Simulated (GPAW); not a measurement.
# GdS: which magnetic order is lowest

Wanted: the moments of GdS and the energy of each order that was tried.

Program: GPAW 26.7.0. Level of theory: PBE with U = 6 eV on Gd f; plane waves with GPAW's PAW setups, scalar-relativistic. Results are calculated unless marked as measured.

**1. Starting point**

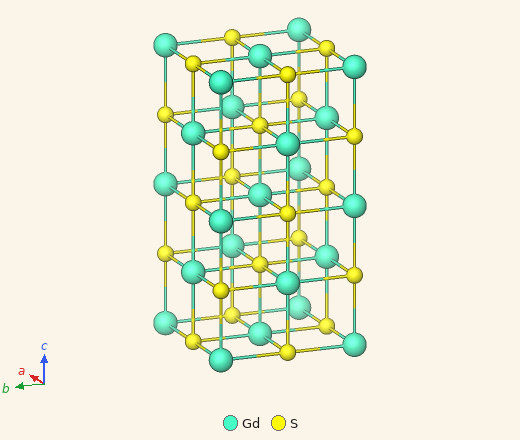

The starting structure, seen from a free direction (gadolinium teal, sulfur yellow). 1×1×2 cells are drawn. This picture shows the conventional cell, with its axes. Some periodic images of atoms are drawn too.

As a file:

```cif
data_structure
_symmetry_space_group_name_H-M 'P 1'
_symmetry_Int_Tables_number 1
_cell_length_a 3.9536
_cell_length_b 3.9536
_cell_length_c 3.9536
_cell_angle_alpha 60.000
_cell_angle_beta 60.000
_cell_angle_gamma 60.000
_cell_volume 43.70
loop_
_atom_site_label
_atom_site_type_symbol
_atom_site_fract_x
_atom_site_fract_y
_atom_site_fract_z
_atom_site_occupancy
Gd1 Gd 0.00000 0.00000 0.00000 1
S2 S 0.50000 0.50000 0.50000 1
```

The cell comes from a database of computed structures and need not be the stable phase.

**2. Run 1 (ferro +)**

The parallel start comes first: it fits the smallest cell, keeps the most symmetry and shows whether parallel moments form. A Hubbard term is added for the open shell, at a value in common use.

order1.py reads:

```python
import json
import numpy as np
from ase import Atoms
from ase.parallel import paropen, parprint
from gpaw import GPAW

atoms = Atoms(['Gd', 'S'],
    cell=[[0.0, 2.7955984, 2.7955984],
         [2.7955984, 0.0, 2.7955984],
         [2.7955984, 2.7955984, 0.0]],
    scaled_positions=[[0.0, 0.0, 0.0],
         [0.5, 0.5, 0.5]],
    pbc=True,
    magmoms=[7.0, 0.0])
atoms.calc = GPAW(mode={'name': 'pw', 'ecut': 700},
    xc='PBE',
    kpts={'size': (8, 8, 8), 'gamma': True},
    occupations={'name': 'fermi-dirac', 'width': 0.05},
    convergence={'density': 1e-05, 'energy': 1e-05},
    maxiter=200,
    setups={'Gd': ':f,6.0'},
    symmetry={'tolerance': 1e-4},
    txt='order1.txt')
e = atoms.get_potential_energy(force_consistent=True)
res = {'free_energy': e, 'energy_sigma0': atoms.get_potential_energy(), 'fermi_energy': atoms.calc.get_fermi_level()}
res['moments'] = atoms.get_magnetic_moments().tolist()
res['total'] = atoms.get_magnetic_moment()
parprint('site moments (muB):', np.round(res['moments'], 3))
parprint(f"total moment: {res['total']:.3f} muB")
parprint(f'free energy: {e:.6f} eV')
atoms.calc.write('order1.gpw')
with paropen('results.json', 'w') as f:
    json.dump(res, f)
```

The run is started by

```
$ OMP_NUM_THREADS=1 mpirun -n 4 gpaw python order1.py > order1.log
```

The log of the run:

```text
site moments (muB): [ 6.985 -0.031]
total moment: 7.212 muB
free energy: -21.747568 eV

--- order1.txt ---
Input parameters:
  mode=PW(ecut=700),
  convergence={'density': 1e-05, 'energy': 1e-05},
  kpts=MonkhorstPack(size=(8, 8, 8), gamma=True),
  maxiter=200,
  occupations=Occupations(name='fermi-dirac', width=0.05),
  setups={'Gd': ':f,6.0'},
  symmetry=Symmetry(tolerance=0.0001),
  xc=XC(name='PBE')

Diagonalizing LCAO Hamiltonian
Converting LCAO to pw mode

                S

       Gd

Atoms  # Å, Bohr magnetons
|   | symbol |        x |        y |        z |    initial magnetic moments |
|---|--------|----------|----------|----------|-----------------------------|
| 0 |     Gd | 0.000000 | 0.000000 | 0.000000 | ( 0.0000,  0.0000,  7.0000) |
| 1 |      S | 2.795598 | 2.795598 | 2.795598 | ( 0.0000,  0.0000,  0.0000) |

Unit cell  # Å
| periodic |        x |        y |        z |  lengths |    angles |
|----------|----------|----------|----------|----------|-----------|
|      yes | 0.000000 | 2.795598 | 2.795598 | 3.953573 | 60.000000 |
|      yes | 2.795598 | 0.000000 | 2.795598 | 3.953573 | 60.000000 |
|      yes | 2.795598 | 2.795598 | 0.000000 | 3.953573 | 60.000000 |

Number of symmetries: 48

BZ-sampling:
  Number of BZ points: 512
  Number of IBZ points: 29

  Monkhorst-Pack size: [8, 8, 8]
  Monkhorst-Pack shift: [0.0625, 0.0625, 0.0625]

K-points  # in reciprocal-cell coordinates
|     |                                coordinates |     weight |
|-----|--------------------------------------------|------------|
|   0 | (  0.00000000,   0.00000000,   0.00000000) | 0.00195312 |
|   1 | (  0.12500000,   0.12500000,   0.00000000) | 0.01171875 |
|   2 | (  0.12500000,   0.12500000,   0.12500000) | 0.01562500 |
|   3 | (  0.25000000,   0.12500000,   0.12500000) | 0.02343750 |
|   4 | (  0.25000000,   0.25000000,   0.00000000) | 0.01171875 |
|   5 | (  0.25000000,   0.25000000,   0.12500000) | 0.04687500 |
|   6 | (  0.25000000,   0.25000000,   0.25000000) | 0.01562500 |
|   7 | (  0.37500000,   0.25000000,  -0.37500000) | 0.04687500 |
|   8 | (  0.37500000,   0.25000000,   0.12500000) | 0.04687500 |
|   9 | (  0.37500000,   0.25000000,   0.25000000) | 0.04687500 |
| ... |                                            |            |
|  28 | (  0.50000000,   0.50000000,   0.50000000) | 0.00781250 |

Plane wave coefficients: 1856
Cutoff: 700.0 eV

Spin-components: 2 (collinear spins)
Bands:           23
Projectors:      13
Spin-degeneracy: 1
Datatype:        complex128

Parallelization:
  kpt:    4
  domain: 1
  band:   1

Density:
  Valence electrons: 24.0
  Components: 2
  Grid points: [25 25 25]
  Charge: 0.0  # |e|

Potential:
  Grid points: [25 25 25]

species:
  Gd:
    name:    Gadolinium
    Z:       64.0
    valence: 18
    core:    46
    charge:  0.0  # [|e|]
    Hubbard: {U: 6.0,  # eV
              l: 3,
              scale: True}
    compensation charges:
      type: gauss
      rc: 0.35  # [Å]
      lmax: 2
    cutoffs:
      filter: 1.17  # [Å]
      core: 1.83  # [Å]
    projectors
    | kind |    occ | energy [eV] | rcut [Å] |
    |------|--------|-------------|----------|
    |   5s |  2.000 |     -49.740 |    1.164 |
    |   6s |  2.000 |      -4.126 |    1.164 |
    |   5p |  6.000 |     -27.264 |    1.164 |
    |   6p |  0.000 |      -1.333 |    1.164 |
    |   5d |  1.000 |      -2.532 |    1.164 |
    |   4f |  7.000 |      -8.689 |    1.164 |
    |    d |        |      24.679 |    1.164 |
    |    f |        |      18.522 |    1.164 |

    Using partial waves for Gd as LCAO basis

  S:
    name:    Sulfur
    Z:       16.0
    valence: 6
    core:    10
    charge:  0.0  # [|e|]
    compensation charges:
      type: gauss
      rc: 0.24  # [Å]
      lmax: 2
    cutoffs:
      filter: 1.77  # [Å]
      core: 1.66  # [Å]
    projectors
    | kind |    occ | energy [eV] | rcut [Å] |
    |------|--------|-------------|----------|
    |   3s |  2.000 |     -17.254 |    0.974 |
    |   3p |  4.000 |      -7.008 |    0.979 |
    |    s |        |       9.957 |    0.974 |
    |    p |        |      20.203 |    0.979 |
    |    d |        |       0.000 |    0.900 |

    Using partial waves for S as LCAO basis

Reference energy: -317559.193823  # eV

eigensolver:
  PPCG
  Converge bands: occupied
  niter=2

density mixing:
  MSR1-Mixer
  Pratt-step length: 0.05
  Maximum mixing coefficient: 0.75
  Old densities: 10
  SVD Regularization: 0.005
  Good broyden scale: 1.0
  Trust region scale: 1.0
  Backstep threshold: 4.0
  History deletion threshold: 6.0
  Fourier metric: weight=20.0, sigma=0.015

occupation numbers:
  Fermi-Dirac:
    width: 0.0500  # eV

poisson solver:
  ecut: 5600.0  # eV

xc functional:
  name: PBE with 2 nearest neighbor stencil

convergence criteria:
- Maximum integral of absolute [dens]ity change: 1e-05 electrons / valence electron
- Maximum [total energy] change in last 3 cyles: 1e-05 eV / valence electron
- Maximum integral of absolute [eigenst]ate change: 4e-08 eV^2 / valence electron
maximum number of iterations: 200

SCF iterations
|iter     |      energy | eigst |  dens |  magmom |
|---------|-------------|-------|-------|---------|
|iter:   1|       0s |  -26.628573 | +0.09 |       |  +6.9972|
|iter:   2|       1s |  -25.024749 | -1.36 | -0.94 |  +6.9973|
|iter:   3|       2s |  -22.167561 | -0.57 | -1.01 |  +7.0806|
|iter:   4|       3s |  -21.733941 | -1.11 | -1.28 |  +7.1694|
|iter:   5|       4s |  -21.765683 | -1.77 | -1.56 |  +7.2292|
|iter:   6|       5s |  -21.744697 | -2.86 | -1.88 |  +7.2143|
|iter:   7|       6s |  -21.743020 | -3.38 | -2.18 |  +7.2153|
|iter:   8|       7s |  -21.743028 | -5.08 | -2.92 |  +7.2145|
|iter:   9|       8s |  -21.743029c| -6.37 | -3.50 |  +7.2136|
|iter:  10|       9s |  -21.743026c| -7.60c| -4.10 |  +7.2130|
|iter:  11|      10s |  -21.743023c| -8.05c| -4.40 |  +7.2122|
|iter:  12|      10s |  -21.743022c| -8.21c| -5.00 |  +7.2120|
|iter:  13|      11s |  -21.743022c| -9.08c| -5.62c|  +7.2120|

Converged in 13 steps
Energy contributions relative to reference atoms: (reference = -317559.193823)

Energy contributions:
  Kinetic:          47.781981
  Coulomb:         -43.135712
  Zero:             -0.481609
  External:          0.000000
  Xc:              -25.903137
  Entropy:          -0.009091
  Spinorbit:         0.000000
  ----------------------------
  Free energy:     -21.747568
  Extrapolated:    -21.743022

dipole moment: (-31.222358, -31.222358, -31.222358)  # |e|*Ang

Total magnetic moment: (0.000000, 0.000000, 7.211969)

Local magnetic moments
|        x |        y |         z |
|----------|----------|-----------|
| 0.000000 | 0.000000 |  6.984821 |  # Gd   0
| 0.000000 | 0.000000 | -0.030597 |  # S    1

Fermi level: 10.889
Eigenvalues  # (at kpt = [0.000, 0.000, 0.000])
| band index |      eig [eV] | occ [0-1] |      eig [eV] | occ [0-1] |
|------------|---------------|-----------|---------------|-----------|
|          0 |       -35.221 |     1.000 |       -32.060 |     1.000 |
|        ... |               |           |               |           |
|          5 |         2.311 |     1.000 |         7.410 |     1.000 |
|          6 |         2.311 |     1.000 |         7.410 |     1.000 |
|          7 |         2.311 |     1.000 |         7.410 |     1.000 |
|          8 |         2.388 |     1.000 |        11.151 |     0.005 |
|          9 |         2.444 |     1.000 |        11.151 |     0.005 |
|         10 |         2.444 |     1.000 |        11.151 |     0.005 |
|         11 |         2.444 |     1.000 |        12.078 |     0.000 |
|         12 |         7.696 |     1.000 |        12.078 |     0.000 |
|         13 |         7.696 |     1.000 |        12.156 |     0.000 |
|         14 |         7.696 |     1.000 |        13.260 |     0.000 |
|         15 |        10.475 |     1.000 |        13.784 |     0.000 |
|         16 |        10.475 |     1.000 |        13.784 |     0.000 |
|         17 |        10.475 |     1.000 |        13.784 |     0.000 |
|         18 |        11.356 |     0.000 |        14.011 |     0.000 |
|         19 |        11.356 |     0.000 |        14.011 |     0.000 |
|         20 |        11.729 |     0.000 |        14.011 |     0.000 |
|        ... |               |           |               |           |
|         22 |        23.538 |     0.000 |        24.279 |     0.000 |

No gap
No difference between direct/indirect transitions
```

It took 17 s on 4 MPI ranks of Intel Xeon 6975P-C (Granite Rapids), shared host; peak memory 0.88 GiB.

Spin moment in the augmentation sphere by atom:

```
atom  spin moment in the augmentation sphere (μB)
 Gd1                                         6.98
  S2                                        -0.03
```

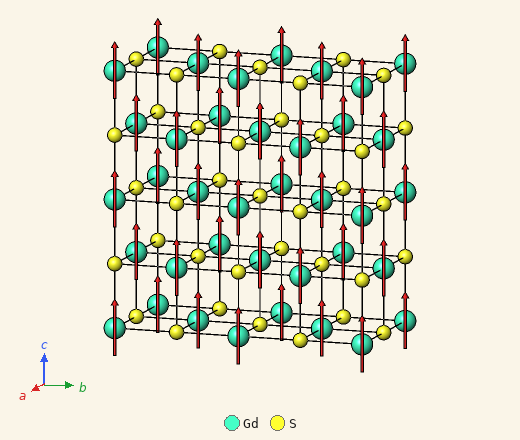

Spin moment in the augmentation sphere as arrows, the longest 6.98 μB. Up and down stand for the sign. Arrows give size and sign along the axis of quantisation, drawn up and down the page. 1×2×2 conventional cells are drawn. Some periodic images of atoms are drawn too.

Numbers from this step:

```yaml
magnetization: 7.212 μB
final_state: ferromagnetic
```

After 13 cycles the largest moment stands at 6.98 μB.

**3. Order 2, typed as antiferro q=(0,0,1/2) +-**

Reversing part of the moments tests the sign of the couplings between them.

The cell is doubled to 4 atoms to hold this order. Its mesh is chosen so that both cells sample the same points.

order2.py is the script of step 2 with these lines changed:

```diff
@@ -6,13 +6,15 @@
 
-atoms = Atoms(['Gd', 'S'],
+atoms = Atoms(['Gd', 'Gd', 'S', 'S'],
     cell=[[0.0, 2.7955984, 2.7955984],
          [2.7955984, 0.0, 2.7955984],
-         [2.7955984, 2.7955984, 0.0]],
+         [5.59119679, 5.59119679, 0.0]],
     scaled_positions=[[0.0, 0.0, 0.0],
-         [0.5, 0.5, 0.5]],
+         [0.0, 0.0, 0.5],
+         [0.5, 0.5, 0.25],
+         [0.5, 0.5, 0.75]],
     pbc=True,
-    magmoms=[7.0, 0.0])
+    magmoms=[7.0, -7.0, 0.0, 0.0])
 atoms.calc = GPAW(mode={'name': 'pw', 'ecut': 700},
     xc='PBE',
-    kpts={'size': (8, 8, 8), 'gamma': True},
+    kpts={'size': (8, 8, 4), 'gamma': True},
     occupations={'name': 'fermi-dirac', 'width': 0.05},
@@ -22,3 +24,3 @@
     symmetry={'tolerance': 1e-4},
-    txt='order1.txt')
+    txt='order2.txt')
 e = atoms.get_potential_energy(force_consistent=True)
@@ -30,3 +32,3 @@
 parprint(f'free energy: {e:.6f} eV')
-atoms.calc.write('order1.gpw')
+atoms.calc.write('order2.gpw')
 with paropen('results.json', 'w') as f:
```

The run is started by

```
$ OMP_NUM_THREADS=1 mpirun -n 4 gpaw python order2.py > order2.log
```

The log of the run:

```text
site moments (muB): [ 7.001 -7.001 -0.    -0.   ]
total moment: 0.000 muB
free energy: -43.541474 eV

--- order2.txt ---
Input parameters:
  mode=PW(ecut=700),
  convergence={'density': 1e-05, 'energy': 1e-05},
  kpts=MonkhorstPack(size=(8, 8, 4), gamma=True),
  maxiter=200,
  occupations=Occupations(name='fermi-dirac', width=0.05),
  setups={'Gd': ':f,6.0'},
  symmetry=Symmetry(tolerance=0.0001),
  xc=XC(name='PBE')

Diagonalizing LCAO Hamiltonian
Converting LCAO to pw mode

                         S
                S

                Gd
       Gd

Atoms  # Å, Bohr magnetons
|   | symbol |        x |        y |        z |    initial magnetic moments |
|---|--------|----------|----------|----------|-----------------------------|
| 0 |     Gd | 0.000000 | 0.000000 | 0.000000 | ( 0.0000,  0.0000,  7.0000) |
| 1 |     Gd | 2.795598 | 2.795598 | 0.000000 | ( 0.0000,  0.0000, -7.0000) |
| 2 |      S | 2.795598 | 2.795598 | 2.795598 | ( 0.0000,  0.0000,  0.0000) |
| 3 |      S | 5.591197 | 5.591197 | 2.795598 | ( 0.0000,  0.0000,  0.0000) |

Unit cell  # Å
| periodic |        x |        y |        z |  lengths |    angles |
|----------|----------|----------|----------|----------|-----------|
|      yes | 0.000000 | 2.795598 | 2.795598 | 3.953573 | 60.000000 |
|      yes | 2.795598 | 0.000000 | 2.795598 | 3.953573 | 60.000000 |
|      yes | 5.591197 | 5.591197 | 0.000000 | 7.907146 | 60.000000 |

Number of symmetries: 4

BZ-sampling:
  Number of BZ points: 256
  Number of IBZ points: 78

  Monkhorst-Pack size: [8, 8, 4]
  Monkhorst-Pack shift: [0.0625, 0.0625, 0.125]

Plane wave coefficients: 3706
Cutoff: 700.0 eV

Spin-components: 2 (collinear spins)
Bands:           33
Projectors:      26
Spin-degeneracy: 1
Datatype:        complex128

Parallelization:
  kpt:    4
  domain: 1
  band:   1

Density:
  Valence electrons: 48.0
  Components: 2
  Grid points: [25 25 49]
  Charge: 0.0  # |e|

Potential:
  Grid points: [25 25 49]

[... setups left out ...]
Reference energy: -635118.387646  # eV

eigensolver:
  PPCG
  Converge bands: occupied
  niter=2

density mixing:
  MSR1-Mixer
  Pratt-step length: 0.05
  Maximum mixing coefficient: 0.75
  Old densities: 10
  SVD Regularization: 0.005
  Good broyden scale: 1.0
  Trust region scale: 1.0
  Backstep threshold: 4.0
  History deletion threshold: 6.0
  Fourier metric: weight=20.0, sigma=0.015

occupation numbers:
  Fermi-Dirac:
    width: 0.0500  # eV

poisson solver:
  ecut: 5600.0  # eV

xc functional:
  name: PBE with 2 nearest neighbor stencil

convergence criteria:
- Maximum integral of absolute [dens]ity change: 1e-05 electrons / valence electron
- Maximum [total energy] change in last 3 cyles: 1e-05 eV / valence electron
- Maximum integral of absolute [eigenst]ate change: 4e-08 eV^2 / valence electron
maximum number of iterations: 200

SCF iterations
|iter     |      energy | eigst |  dens |  magmom |
|---------|-------------|-------|-------|---------|
|iter:   1|       0s |  -53.223832 | +1.32 |       |  +0.0000|
|iter:   2|       5s |  -50.128688 | -0.43 | -0.93 |  +0.0000|
|iter:   3|      11s |  -44.249249 | -0.17 | -1.01 |  -0.0000|
|iter:   4|      18s |  -43.509790 | -0.79 | -1.30 |  -0.0001|
|iter:   5|      25s |  -43.567442 | -1.39 | -1.59 |  -0.0000|
|iter:   6|      30s |  -43.534808 | -2.31 | -1.94 |  -0.0001|
|iter:   7|      36s |  -43.533242 | -3.06 | -2.24 |  +0.0002|
|iter:   8|      43s |  -43.533309 | -3.92 | -3.17 |  -0.0005|
|iter:   9|      49s |  -43.533229c| -4.59 | -3.28 |  +0.0000|
|iter:  10|      55s |  -43.533240c| -5.57 | -3.71 |  -0.0000|
|iter:  11|      62s |  -43.533242c| -6.56 | -4.05 |  -0.0000|
|iter:  12|      68s |  -43.533243c| -7.08 | -4.51 |  -0.0000|
|iter:  13|      71s |  -43.533243c| -7.66c| -4.95 |  -0.0000|
|iter:  14|      75s |  -43.533243c| -8.04c| -5.37c|  +0.0000|

Converged in 14 steps
Energy contributions relative to reference atoms: (reference = -635118.387646)

Energy contributions:
  Kinetic:          95.716003
  Coulomb:         -86.404583
  Zero:             -0.976716
  External:          0.000000
  Xc:              -51.859716
  Entropy:          -0.016463
  Spinorbit:         0.000000
  ----------------------------
  Free energy:     -43.541474
  Extrapolated:    -43.533243

dipole moment: (-62.435693, -62.435693, -62.435694)  # |e|*Ang

Total magnetic moment: (0.000000, 0.000000, 0.000001)

Local magnetic moments
|        x |        y |         z |
|----------|----------|-----------|
| 0.000000 | 0.000000 |  7.001337 |  # Gd   0
| 0.000000 | 0.000000 | -7.001337 |  # Gd   1
| 0.000000 | 0.000000 | -0.000000 |  # S    2
| 0.000000 | 0.000000 | -0.000000 |  # S    3

Fermi level: 10.889
Eigenvalues  # (at kpt = [0.000, 0.000, 0.000])
| band index |      eig [eV] | occ [0-1] |      eig [eV] | occ [0-1] |
|------------|---------------|-----------|---------------|-----------|
|          0 |       -35.205 |     1.000 |       -35.205 |     1.000 |
|        ... |               |           |               |           |
|         18 |         5.683 |     1.000 |         5.683 |     1.000 |
|         19 |         5.683 |     1.000 |         5.683 |     1.000 |
|         20 |         7.545 |     1.000 |         7.545 |     1.000 |
|         21 |         7.551 |     1.000 |         7.551 |     1.000 |
|         22 |         7.551 |     1.000 |         7.551 |     1.000 |
|         23 |        10.765 |     0.923 |        10.765 |     0.923 |
|         24 |        10.765 |     0.923 |        10.765 |     0.923 |
|         25 |        10.770 |     0.916 |        10.770 |     0.916 |
|         26 |        11.699 |     0.000 |        11.699 |     0.000 |
|         27 |        11.699 |     0.000 |        11.699 |     0.000 |
|         28 |        11.937 |     0.000 |        11.937 |     0.000 |
|         29 |        12.732 |     0.000 |        12.732 |     0.000 |
|         30 |        13.685 |     0.000 |        13.753 |     0.000 |
|         31 |        13.753 |     0.000 |        13.997 |     0.000 |
|         32 |        13.997 |     0.000 |        13.997 |     0.000 |

No gap
No difference between direct/indirect transitions
```

Elapsed: 93 s, on 4 MPI ranks; peak memory 1.4 GiB.

Spin moment in the augmentation sphere by atom:

```
atom  spin moment in the augmentation sphere (μB)
 Gd1                                         7.00
 Gd2                                        -7.00
  S3                                         0.00
  S4                                         0.00
```

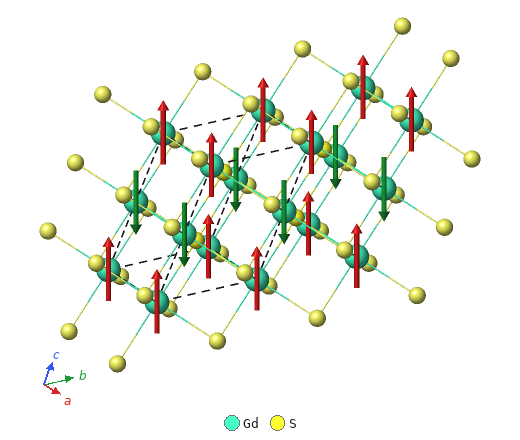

Spin moment in the augmentation sphere as arrows, the longest 7.00 μB. Up and down stand for the sign. Arrows give size and sign along the axis of quantisation, drawn up and down the page. The two directions have two colours. 1×2×1 cells are drawn. Some periodic images of atoms are drawn too.

This step gave:

| Property | Result |
| --- | --- |
| magnetization | 0 μB |
| final state | antiferromagnetic |

It lies 23.2 meV a seeded atom under the first start, and its largest moment is 7.00 μB against 6.98 μB.

(Part 1 of 2 ends here.)

[Logs and program files are shortened in this print: banners, set-up blocks, solver, clock and traceback lines can be left out without a mark of their own.]

[Logs are printed without paths, hosts, clocks, repeated set-up lines and the standing remarks that a program may print on its own settings, such as how far it seeks lower states.]

[Hosts, paths, dates, database ids (printed as entryN), source tags and the programs' standing remarks are cut or masked in the printed files.]

[Where a cell is said to come from a database of computed structures, the database is the Materials Project.]
